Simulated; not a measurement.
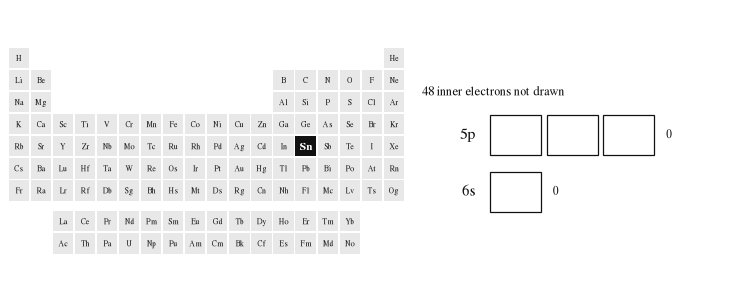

**Figure 1.** Left, the place of tin in the periodic table; right, the outer shells as the input fills them: a box for each of the 2l + 1 orbitals, shaded by the share of the shell that is filled, with the electron count at the right.

# Sn²⁺: atomic calculation

The tin ion Sn²⁺ in the configuration [Kr] 4d10 5s2. Computed at this level: scalar-relativistic Kohn-Sham, PBE, spin-polarised, spherical densities, finite nucleus (the in-house radial solver).

### Input file
```
Z 50
configuration [Kr] 4d10 5s2 5p0 6s0
relativity scalar-relativistic
functional pbe,pbe
spin polarised
nucleus finite rms 4.6519 fm
c 137.035999084
```

Energies in input and log are in hartree, lengths in bohr (the nuclear radius in fm).

The run was one of a batch that the task file lists, launched with:
```bash
python <driver script> task.json out
```

### The program's output
```
1s      1   1.0000       -1066.83604308
2s      1   1.0000        -161.60293246
2p      1   3.0000        -145.14225011
3s      1   1.0000         -31.70435658
3p      1   3.0000         -26.32445040
3d      1   5.0000         -18.04150713
4s      1   1.0000          -5.56305318
4p      1   3.0000          -3.93783689
4d      1   5.0000          -1.58791187
5s      1   1.0000          -0.95881565
5p      1   0.0000          -0.65384353
6s      1   0.0000          -0.33014018
1s      2   1.0000       -1066.83604308
2s      2   1.0000        -161.60293246
2p      2   3.0000        -145.14225011
3s      2   1.0000         -31.70435658
3p      2   3.0000         -26.32445040
3d      2   5.0000         -18.04150713
4s      2   1.0000          -5.56305318
4p      2   3.0000          -3.93783689
4d      2   5.0000          -1.58791187
5s      2   1.0000          -0.95881565
5p      2   0.0000          -0.65384353
6s      2   0.0000          -0.33014018
Etot -6176.275748424719
Ekin 6448.223827640399
Encl -14904.511883886811
Eh 2444.3336251829337
Exc -164.32131736123932
err 3.0741458782617912e-09
it 14
```

### Orbitals

```csv
orbital,occupation,energy (eV),⟨r⟩ (bohr),outer maximum (bohr)
1s up,1,−29030.1,0.02906,0.0188
1s down,1,−29030.1,0.02906,0.0188
2s up,1,−4397.4,0.1255,0.106
2s down,1,−4397.4,0.1255,0.106
2p up,3,−3949.5,0.1096,0.0849
2p down,3,−3949.5,0.1096,0.0849
3s up,1,−862.719,0.3394,0.308
3s down,1,−862.719,0.3394,0.308
3p up,3,−716.325,0.3377,0.301
3p down,3,−716.325,0.3377,0.301
3d down,5,−490.934,0.3146,0.251
3d up,5,−490.934,0.3146,0.251
4s up,1,−151.378,0.8186,0.746
4s down,1,−151.378,0.8186,0.746
4p up,3,−107.154,0.8856,0.788
4p down,3,−107.154,0.8856,0.788
4d down,5,−43.209,1.091,0.886
4d up,5,−43.209,1.091,0.886
5s up,1,−26.091,2.216,1.94
5s down,1,−26.091,2.216,1.94
5p up,0,−17.792,2.677,2.31
5p down,0,−17.792,2.677,2.31
```

### Slater integrals of the outer shells (hartree)

```
 integral   value
F0(5s,5s)  0.4064
F0(5s,4d)  0.4956
G2(5s,4d)  0.0702
F0(5s,4p)  0.5089
G1(5s,4p)  0.0338
F0(5s,5p)  0.3656
G1(5s,5p)  0.2398
F0(4d,4d)  0.8302
F2(4d,4d)  0.4159
F4(4d,4d)  0.2735
F0(4d,4p)  0.9097
F2(4d,4p)  0.4554
G1(4d,4p)  0.5774
G3(4d,4p)  0.3549
F0(4d,5p)  0.4211
F2(4d,5p)  0.1154
G1(4d,5p)  0.0411
G3(4d,5p)  0.0360
F0(4p,4p)  1.0157
F2(4p,4p)  0.5327
```

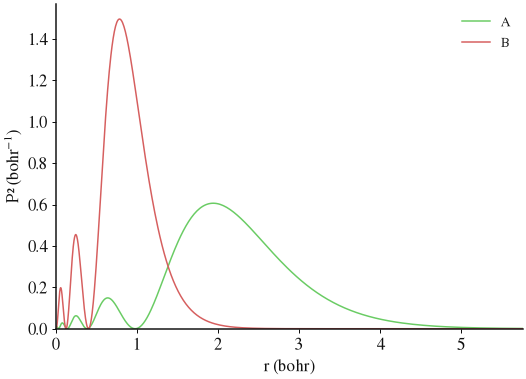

**Figure 2.** The radial probability densities P² of 4p and 5s. A is 5s; B is 4p. 4p: outer maximum at 0.788 bohr, ⟨r⟩ = 0.886 bohr, 2 nodes, eigenvalue −107.2 eV; 5s: outer maximum at 1.94 bohr, ⟨r⟩ = 2.22 bohr, 4 nodes, eigenvalue −26.1 eV. The innermost lobes are too small to be seen at this scale.

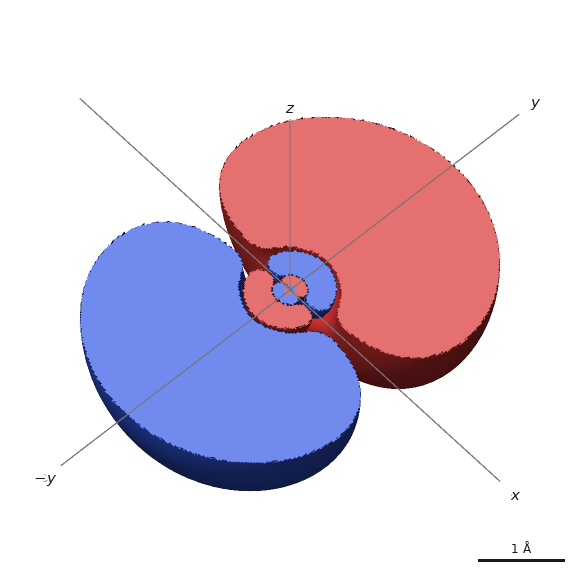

**Figure 3.** The 5p(y) orbital. The surface of constant |ψ| that holds about 95 % of the electron is drawn, red where ψ is positive and blue where it is negative, with the half in front of the xy plane cut away and the cut face painted. The radial function comes from the spherical calculation and is multiplied by a real spherical harmonic; the overall sign is chosen so that the largest lobe of P(r) is positive; at the scalar-relativistic level it is the large component. It has the nodal plane xz and 3 radial nodes, at r = 0.128, 0.394 and 1.08 bohr; only the outer 2 can be made out at this scale. The outermost maximum of P² lies at 2.31 bohr, ⟨r⟩ = 2.68 bohr, 90 % of the charge lies within 3.93 bohr, and the eigenvalue is −17.8 eV (the orbital is empty).

### Key numbers

- outcome: converged
- total energy: −6176.2757 hartree
- kinetic energy: 6448.2238 hartree
- electron–nucleus energy: −14904.5119 hartree
- Hartree energy: 2444.3336 hartree
- exchange–correlation energy: −164.321317 hartree
- radius at density 0.001 e/bohr³: 3.69 bohr
- SCF iterations: 14
- hardware: 1 thread of Arm Neoverse V2, 23 GiB of memory available, shared host

The run behind this took 0.19 s (wall time) on one thread of Arm Neoverse V2. The machine was shared, so the time is rough.
